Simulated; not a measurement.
# C2H7BClN: reading failed and doubtful runs

Aim: try 2 inputs for C2H7BClN as typed, read how each ends, and find what has to change.

Computed with an electronic-structure code, Gaussian basis. Level: the settings change from run to run.

### 1 The geometry

An earlier PBE0-D4 in a triple-zeta def2 set relaxation fixed the geometry.

SMILES `CNB(C)Cl`, 12 atoms, charge 0, spin multiplicity 1.

Atoms are counted from 1 here; the program's logs count them from 0.

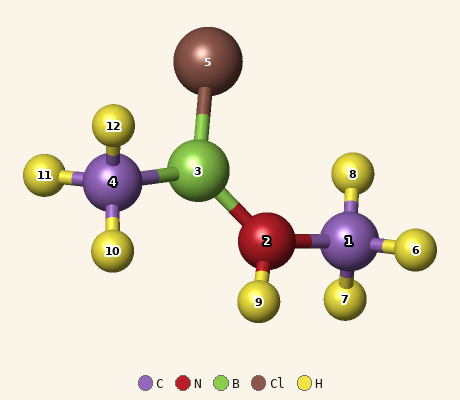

The structure; carbon purple, nitrogen red, boron green, chlorine brown, hydrogen yellow; atoms are numbered from 1 in the order of the file.

### 2 Attempt 1

Contents of in.yaml:

```yaml
crystal:
  periodic: [false, false, false]
  atoms:
    - {symbol: C, position_ang: [-3.424692, 1.683033, -2.053433]}
    - {symbol: N, position_ang: [-1.234867, -0.288720, -0.869158]}
    - {symbol: B, position_ang: [1.210899, 0.335515, 0.854091]}
    - {symbol: C, position_ang: [3.380542, -2.099094, 1.962009]}
    - {symbol: Cl, position_ang: [1.925770, 4.070354, 1.857873]}
    - {symbol: H, position_ang: [-3.478740, 1.584365, -4.457461]}
    - {symbol: H, position_ang: [-5.620667, 1.147478, -1.226751]}
    - {symbol: H, position_ang: [-2.904756, 3.928584, -1.404869]}
    - {symbol: H, position_ang: [-1.559304, -2.420497, -1.386285]}
    - {symbol: H, position_ang: [2.774030, -4.309898, 1.235273]}
    - {symbol: H, position_ang: [3.484126, -2.104945, 4.366429]}
    - {symbol: H, position_ang: [5.617053, -1.647615, 1.196642]}
basis:
  gaussian: {orbitals: def2-SVP, fitting: {mean_field: cc-pVTZ-jkfit}}
hamiltonian: {xc: {name: B97M-V}}
scf: {lower_state_search: full}
output: {forces: true}
```

Started as:

```sh
$ dft run in.yaml --threads 4 --pin off --events-out ev --progress --plain --max-ram 10444MiB
```

Log, shortened:

```text
Functional definition: B97M-V
  name "B97M-V"
  cite "Mardirossian & Head-Gordon, J. Chem. Phys. 142, 074111 (2015) doi:10.1063/1.4907719"
  cite "Becke, J. Chem. Phys. 107, 8554 (1997) doi:10.1063/1.475007"
  cite "Vydrov & Van Voorhis, J. Chem. Phys. 133, 244103 (2010) doi:10.1063/1.3521275"
  # Of w^i u^j: cxij and so on, Table III.
[...]
  gx(w, u) = cx00 + cx01*u + cx02*u^2 + (cx10 + cx11*u)*w
  gss(w, u) = css00 + css02*u^2 + css10*w + (css32*w^3 + css42*w^4)*u^2
  gos(w, u) = cos00 + cos01*u + cos03*u^3 + cos10*w + cos32*w^3*u^2
[...]
      + integral(e_c_pw_mod_opposite_spin*gos(b97_w_opposite, b97_u_opposite)) + vv10(b, c)
647 factors; integrals over basis functions are off by at most 2.1e-1 eV
[...]
mean field -16818.61883658 eV, -618.0728421752 hartree, gradient 2.7e-6 eV, S^2 0.000000; 10 other end points of the search recorded, 0 dependent functions left out
[...]
reference -16818.61893985 eV, -618.0728459701 hartree; 24, 24 occupied and 85, 85 virtual orbitals, 647 factors
Total energy: -16818.61893985 eV, -618.0728459701 hartree
Atom 0 at    -3.424692     1.683033    -2.053433 Å, force    -1.035620     0.902798    -0.457171 eV/Å
Atom 1 at    -1.234867    -0.288720    -0.869158 Å, force    -0.020903    -1.754893    -0.545340 eV/Å
Atom 2 at     1.210899     0.335515     0.854091 Å, force    -0.436974    -0.032230    -0.177788 eV/Å
Atom 3 at     3.380542    -2.099094     1.962009 Å, force     1.238553    -1.138282     0.620697 eV/Å
Atom 4 at     1.925770     4.070354     1.857873 Å, force    -0.112387    -0.542160    -0.153054 eV/Å
Atom 5 at    -3.478740     1.584365    -4.457461 Å, force     0.075522     0.050053     1.939565 eV/Å
Atom 6 at    -5.620667     1.147478    -1.226751 Å, force     1.778970     0.419824    -0.660949 eV/Å
Atom 7 at    -2.904756     3.928584    -1.404869 Å, force    -0.392018    -1.859374    -0.515152 eV/Å
Atom 8 at    -1.559304    -2.420497    -1.386285 Å, force     0.372997     2.527342     0.710184 eV/Å
Atom 9 at     2.774030    -4.309898     1.235273 Å, force     0.491518     1.810506     0.591790 eV/Å
Atom 10 at     3.484126    -2.104945     4.366429 Å, force    -0.097972     0.002745    -1.984113 eV/Å
Atom 11 at     5.617053    -1.647615     1.196642 Å, force    -1.861686    -0.386329     0.631330 eV/Å
Dipole moment:    -0.412329    -0.683427    -0.387515 e Å
```

It took 37 s on 4 threads of Arm Neoverse V2, shared host; peak memory 0.57 GiB.

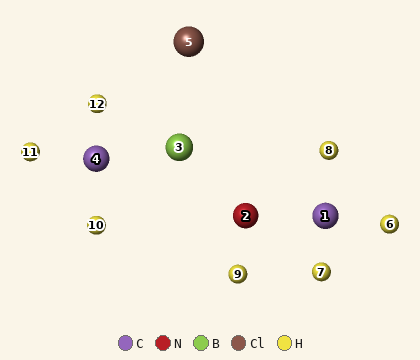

The geometry of this input.

**Diagnosis.** It ended without an error, which proves nothing about the input. The geometry is stretched to more than twice its size. The shortest distance is 2.22 Å (N2–H9), against 1.01 Å in the relaxed molecule. Its energy is no property of the relaxed molecule. Fix: use the relaxed coordinates.

### 3 Attempt 2

Contents of in.yaml:

```yaml
crystal:
  periodic: [false, false, false]
  atoms:
    - {symbol: C, position_ang: [-1.432144, 0.703814, -0.858708]}
    - {symbol: N, position_ang: [-0.516399, -0.120737, -0.363466]}
    - {symbol: B, position_ang: [0.506376, 0.140306, 0.357165]}
    - {symbol: C, position_ang: [1.413681, -0.877803, 0.820476]}
    - {symbol: Cl, position_ang: [0.805322, 1.702148, 0.776929]}
    - {symbol: H, position_ang: [-1.454746, 0.662553, -1.864029]}
    - {symbol: H, position_ang: [-2.350461, 0.479855, -0.513005]}
    - {symbol: H, position_ang: [-1.214716, 1.642863, -0.587491]}
    - {symbol: H, position_ang: [-0.652072, -1.012208, -0.579719]}
    - {symbol: H, position_ang: [1.160049, -1.802321, 0.516569]}
    - {symbol: H, position_ang: [1.456998, -0.880250, 1.825961]}
    - {symbol: H, position_ang: [2.348949, -0.689003, 0.500414]}
basis:
  gaussian: {orbitals: def2-SVPD, final_grid: {core_spheres: 1, valence_spheres: 1, degree: 3}}
hamiltonian: {xc: {name: PBE}}
output: {forces: true}
```

The command is unchanged.

Log, shortened:

```text
Functional definition: PBE
  name "PBE"
  cite "Perdew, Burke & Ernzerhof, Phys. Rev. Lett. 77, 3865 (1996) doi:10.1103/PhysRevLett.77.3865"
  parent pbe
[...]
1396 factors; their error is unknown
[...]
a density is far from that of the atoms, so the factors are made again for it
1839 factors; integrals over basis functions are off by at most 4.3e-4 eV
[...]
mean field -16966.34099025 eV, -623.5015311926 hartree, gradient 5.7e-6 eV, S^2 0.000000; 3 other end points of the search recorded, 0 dependent functions left out
[...]
reference -16966.34103326 eV, -623.5015327732 hartree; 24, 24 occupied and 139, 139 virtual orbitals, 1839 factors
Total energy: -16966.34103326 eV, -623.5015327732 hartree
Atom 0 at    -1.432144     0.703814    -0.858708 Å, force    21.204177   -60.748188     8.279223 eV/Å
Atom 1 at    -0.516399    -0.120737    -0.363466 Å, force    -2.034877    29.892146     2.426246 eV/Å
Atom 2 at     0.506376     0.140306     0.357165 Å, force     7.190315   -60.377425    -2.268557 eV/Å
Atom 3 at     1.413681    -0.877803     0.820476 Å, force   -18.595670    18.279517    -9.883317 eV/Å
Atom 4 at     0.805322     1.702148     0.776929 Å, force   -22.395302     5.878836   -14.429047 eV/Å
Atom 5 at    -1.454746     0.662553    -1.864029 Å, force     5.727581     5.433331     4.601288 eV/Å
Atom 6 at    -2.350461     0.479855    -0.513005 Å, force     6.793388     5.103821     3.491084 eV/Å
Atom 7 at    -1.214716     1.642863    -0.587491 Å, force    -0.660855     8.396778     0.143894 eV/Å
Atom 8 at    -0.652072    -1.012208    -0.579719 Å, force    10.653976    52.522499    14.640163 eV/Å
Atom 9 at     1.160049    -1.802321     0.516569 Å, force    -1.439707     0.732150    -2.169299 eV/Å
Atom 10 at     1.456998    -0.880250     1.825961 Å, force    -1.148169    -0.857345    -5.987311 eV/Å
Atom 11 at     2.348949    -0.689003     0.500414 Å, force    -5.294856    -4.256119     1.155633 eV/Å
Dipole moment:     0.610392    -0.091061     0.375945 e Å
```

It took 16 s on 4 threads of Arm Neoverse V2, shared host; peak memory 0.57 GiB.

Diagnosis: It ended without an error, which proves nothing about the input. The integration grid is far too coarse. Its coordinates are also moved off the relaxed structure. Its energy carries the error of the grid. Fix: drop final_grid and take the default grid.

### 4 How the tries ended

```csv
attempt,level,ended,cause,time
1,B97M-V/def2-SVP,converged,the geometry is stretched to more than twice its size,37 s
2,PBE/def2-SVPD,converged,the integration grid is far too coarse,16 s
```

In words: 2 converged. The dangerous case is the input that converges on a wrong geometry, charge, spin, basis or grid: often only a look at the input shows it.
